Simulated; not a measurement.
# Formation energies of native defects in NaF

Native defects in NaF (Fm3̄m): a Na vacancy (V_Na); a Na interstitial (Na_i), placed in a void with 8 neighbours; an F vacancy (V_F). All were run with HSE06. Each line is the lowest formation energy of one defect, its slope the charge, its dots the transition levels.

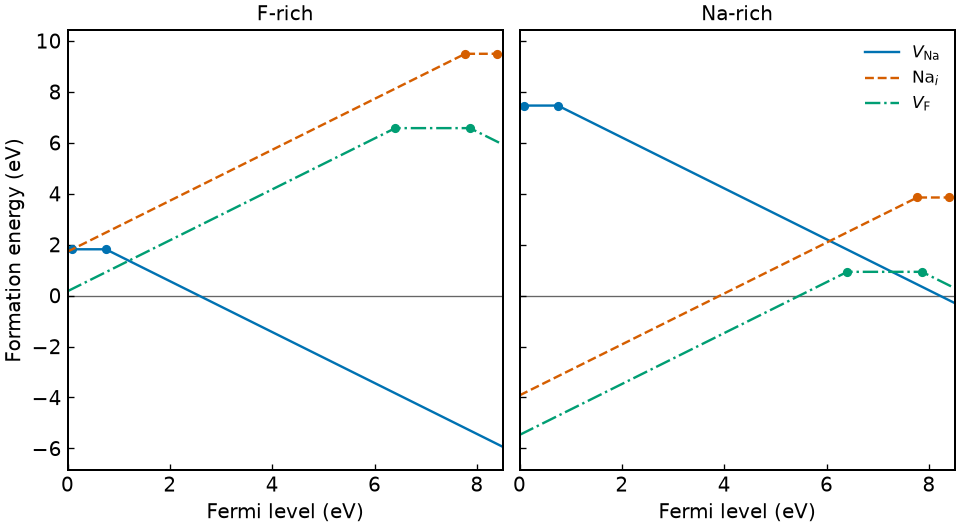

Under F-rich conditions the cheapest of these three at the valence edge is V_F (+1, 0.17 eV) and at the conduction edge V_Na (−1, −5.94 eV). The cheapest positive and the cheapest negative defect cost the same with the Fermi level 1.20 eV above the valence edge; with these defects alone it would settle close to there. Under Na-rich conditions the cheapest of these three at the valence edge is V_F (+1, −5.47 eV) and at the conduction edge V_Na (−1, −0.30 eV). Antisites weren't run.

| defect | charge states | transition levels above the valence edge (eV) |
| --- | --- | --- |
| V_Na | +1 to −1 | +1/0 at 0.09 and 0/−1 at 0.75 |
| Na_i | +1 to −1 | +1/0 at 7.77 and 0/−1 at 8.39 |
| V_F | +1 to −1 | +1/0 at 6.41 and 0/−1 at 7.86 |

Charged states carry finite-size corrections of up to 0.69 eV. Levels within about 0.2 eV of a band edge can't be told from shallow ones in a cell of 54 atoms. Where a line runs below zero the crystal would take up the defect until the Fermi level has moved. The gap is 8.51 eV in HSE06; for gaps this wide it too falls short as a rule. Each limit is set by that element alone; where another compound of these elements is stable, the true range is narrower.

Unless a measurement is named, the values are calculated.

Measured cost of this study's runs, whether or not they are used above, on shared hosts:

| run | level | formula | atoms | charge | k-mesh | cutoff | hardware | runs | wall time |
| --- | --- | --- | --- | --- | --- | --- | --- | --- | --- |
| relaxation of atoms, from a saved state | HSE06 | Na26F27; Na28F27; Na27F26 | 53 to 55 | -1 to +1 | 1×1×1 | 420 eV | 1 × NVIDIA GB200 (shared by up to 2 runs) with 32 threads of Arm Neoverse V2 | 6 | 2.8 to 26 s each |
| relaxation of atoms, from a saved state | HSE06, spin-polarised | Na26F27; Na28F27; Na27F26 | 53 to 55 | 0 to +1 | 1×1×1 | 420 eV | 1 × NVIDIA GB200 (shared by up to 2 runs) with 32 threads of Arm Neoverse V2 | 4 | 4 s to 2.6 min each |
| SCF, from a saved state | HSE06 | Na26F27; Na28F27; Na27F26 | 53 to 55 | -1 to +1 | 1×1×1 | 420 eV | 1 × NVIDIA GB200 (shared by up to 2 runs) with 32 threads of Arm Neoverse V2 | 6 | 2.4 to 21 s each |
| SCF and fields at the nuclei, from a saved state | HSE06, spin-polarised | Na26F27; Na28F27; Na27F26 | 53 to 55 | 0 to +1 | 1×1×1 | 420 eV | 1 × NVIDIA GB200 (shared by up to 2 runs) with 32 threads of Arm Neoverse V2 | 4 | 6.2 to 82 s each |
| SCF and bands | HSE06 | NaF | 2 | 0 | 3×3×3 | 420 eV | 1 × NVIDIA GB200 (shared by up to 2 runs) with 32 threads of Arm Neoverse V2 | 3 | 3.6 to 5.3 s each |
| place-levels (post-processing) | HSE06 | Na26F27; Na28F27; Na27F26 | 53 to 55 | 0 | – | – | 32 threads of Arm Neoverse V2 | 3 | 0.16 to 0.21 s each |

Each time is that of one step. Some steps read the files of earlier runs, which need not all be listed here.
